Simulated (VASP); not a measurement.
# Density of states of YRu₂Si₂

YRu₂Si₂ in the tetragonal space group I4/mmm, a = 4.109 Å and c = 9.426 Å. An LDA calculation by VASP (9 × 9 × 9 k-points). Zero is the Fermi level.

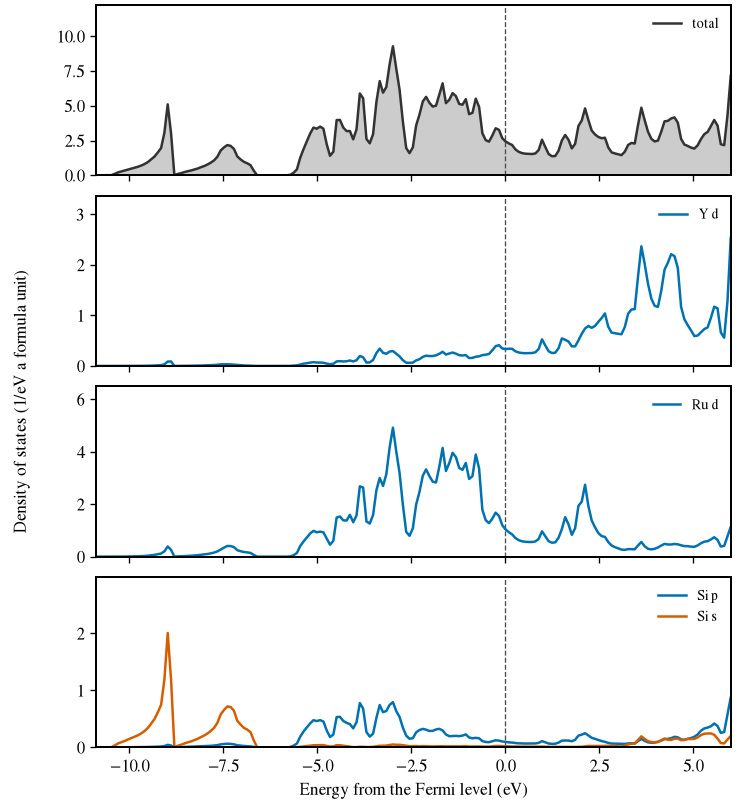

The density of states at the Fermi level is 2.4 per eV and formula unit. By $\gamma = \pi^2 k_B^2 N(E_F)/3$ this means an electronic heat capacity of 5.8 mJ/(mol K²) times the temperature, before electron–phonon coupling raises it. From about −5.7 eV up to zero the filled states follow one another without a break and hold 23 electrons a formula unit; taken together they are mainly Ru d (about 50 %). The next group, from −10.4 to −6.7 eV, holds 4 electrons: mainly Si s (about 35 %). The run's other 20 electrons a formula unit lie deeper. Shares are parts of the total, and like the curves by orbital they count only what lies inside spheres round the atoms. The run leaves out spin–orbit coupling, which splits some of these states by up to a few tenths of an eV.

Cost of the run (VASP, SCF and DOS, LDA, YSi2Ru2, 5 atoms, k-mesh 9×9×9, cutoff 400 eV): 39 s of wall time on 4 MPI ranks of Intel Xeon Platinum 8259CL at 2.50GHz (Skylake/Cascade Lake), shared host.
